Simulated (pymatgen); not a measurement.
# RuC₃Br₂O₃ seen with X-rays and with neutrons

RuC₃Br₂O₃, monoclinic, space group C2/m (No. 12); a = 10.876 Å, b = 7.504 Å, c = 9.567 Å and β = 106.4° (computed by DFT). The two patterns below are simulations from the same structure, for Cu Kα radiation (1.5418 Å) and neutrons of 1.1545 Å (without magnetic scattering). The axis Q = 4π sin θ/λ doesn’t depend on the wavelength, so lines of the same planes stand at the same place.

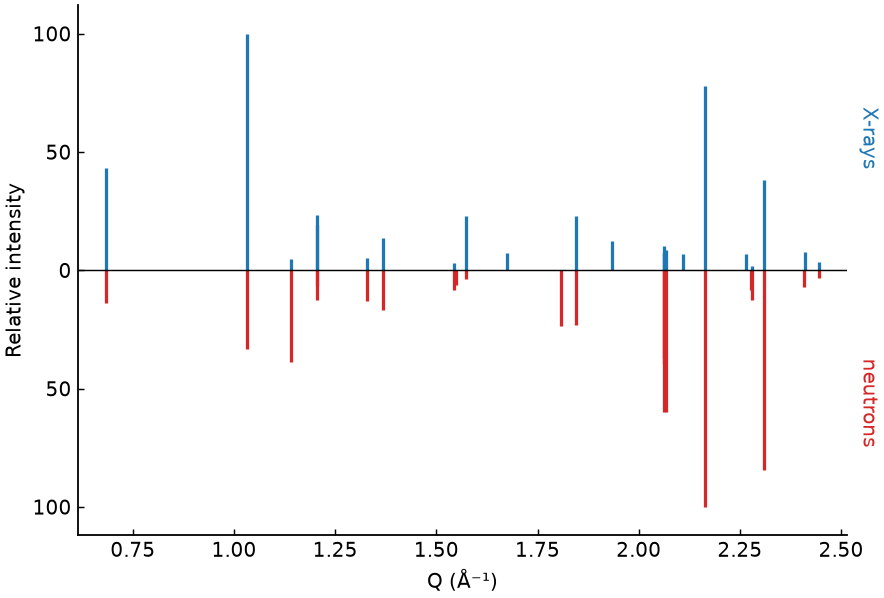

In the range that both cover, (110) (d = 6.092 Å) is the strongest line with X-rays and (022) (d = 2.905 Å) with neutrons. (202) goes from 7 % with X-rays to 60 % with neutrons. (110) goes from 100 % with X-rays to 33 % with neutrons. X-rays scatter from electrons, so Ru with 44 of them outweighs C with 6, and the atoms' scattering falls off towards high Q. Neutrons scatter from nuclei, without such a fall-off, and with scattering lengths that have nothing to do with the number of electrons: 7.0 fm for Ru, 6.8 fm for Br, 5.8 fm for O and 6.6 fm for C. The X-ray pattern was computed with the atoms at rest, the neutron pattern with B factors of 0.6 to 1.2 Å². Both patterns are scaled to their strongest line in the range shown, and some weak lines are left out. The structure is taken as given: this run doesn't tell whether it is the form that the compound takes at room conditions.

What the underlying runs cost (pymatgen, RuC3Br2O3), all on 1 thread of Arm Neoverse V2, shared host:

| run | wall time |
| --- | --- |
| X-ray powder pattern | 1.2 s |
| neutron powder pattern | 1.2 s |
